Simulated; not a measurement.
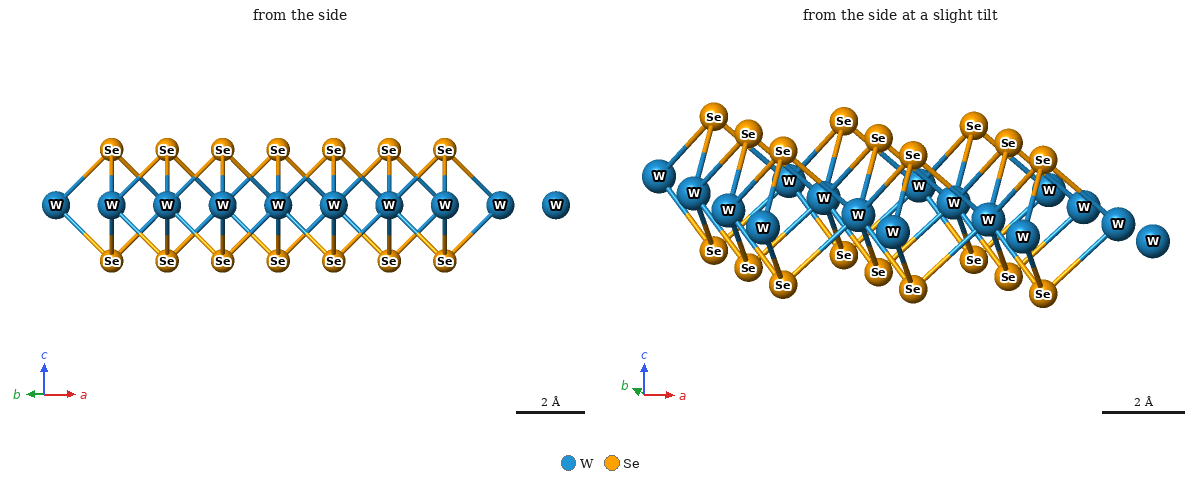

A ball-and-stick picture of a periodic sheet, seen from the side and from the side at a slight tilt. The surface normal points up in side views; the vacuum is left out. 3×3 cells are drawn in the plane, with atoms at the edges repeated.

The cell holds 1 W, 2 Se.

Which species face the vacuum on either side?

The top face ends in Se, the bottom face in Se. The two faces are alike.

Read the thickness off the scale bar.

About 3.3 Å from the lowest to the highest atom.

Go down through the slab and list the planes.

Three planes: Se / W / Se.

How are the atoms coordinated and connected?

The neighbours of W are six Se in a trigonal prismatic arrangement at about 2.5 Å. Se is surrounded by three W in a trigonal pyramidal arrangement at about 2.5 Å. Not all metal-metal contacts are counted. The bonds build WSe2 layers parallel to the surface.

The model was built from a structure listed in the Materials Project. The cell was then strained or its atoms displaced on purpose. The atoms were relaxed in a fixed cell with DFT r2SCAN, scalar-relativistic, plane waves, PAW.

Time and hardware: the r2SCAN relaxation behind this (3 atoms in its input) took 3.6 min of wall time on one thread of Intel Xeon at 2.5 GHz (Skylake/Cascade Lake), with a peak memory of 0.75 GiB. Command: `dft run input.yaml --threads 1 --pin off --max-ram 2560MiB --backend cpu --events-out ev --progress --plain --runs-dir out`. The host was shared, and the program was a development build.
